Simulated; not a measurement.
# Magnetic order in a calculation of EuCd₂P₂

EuCd₂P₂ in the trigonal space group P3̄m1. Collinear spins, LDA+U. Red arrows stand for moments up, blue ones for moments down; the arrows' direction in space is only a way to draw them. Other atoms are drawn small. Thin lines mark a cell that repeats in the calculation.

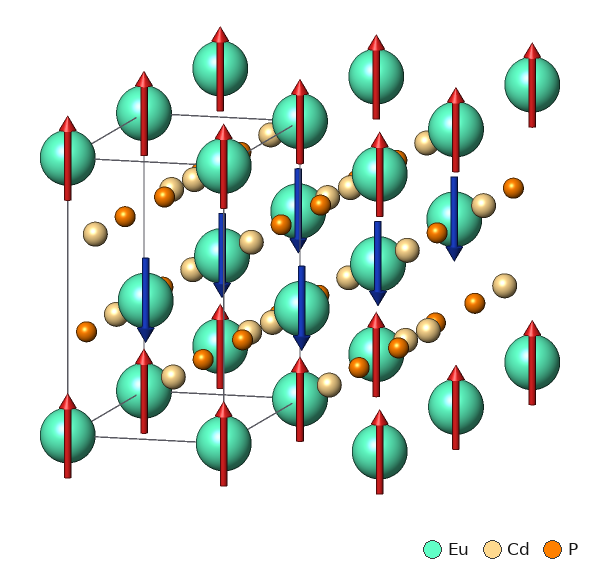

The Eu atoms carry 6.87 μB each, as the program attributes them to the atoms. Counted once each, as many moments point up as down, so the order is antiferromagnetic; the picture shows some atoms more than once. Seen from any one Eu atom, of the 6 Eu at 4.34 Å, 2 are parallel and 4 antiparallel. One run doesn't tell whether another order has a lower energy.

The run (SCF, LDA+U, spin-polarised, EuCd2P2, 10 atoms, k-mesh 12×6×6, cutoff 420 eV) took 55 s on 4 threads of Arm Neoverse V2, shared host.
